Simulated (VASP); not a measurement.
# Electron bands of CdF₂, by element

CdF₂ in the cubic space group Fm3̄m; a = 5.388 Å. An r²SCAN calculation by VASP (a plane-wave cutoff of 460 eV and 8 × 8 × 8 k-points). The size of the dots shows how much of each state lies on each element, as shares of the weight projected on atoms.

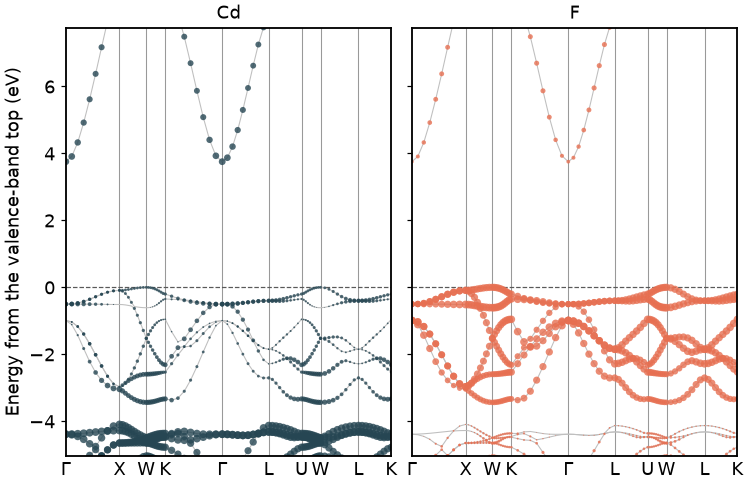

At the valence-band top, at W, 87 % of the weight lies on F and 13 % on Cd. At the conduction-band bottom, at Γ, 77 % of the weight lies on Cd and 23 % on F. On the lines shown, the highest filled state is at W, the lowest empty one at Γ. That makes an indirect gap of 3.75 eV. Vertical transitions start at 4.25 eV, at Γ. Spin–orbit coupling isn't included.

The run (VASP, SCF and bands, r2SCAN, CdF2, 3 atoms, k-mesh 8×8×8, cutoff 460 eV) took 35 s on 4 MPI ranks of Intel Xeon 6975P-C (Granite Rapids), shared host.
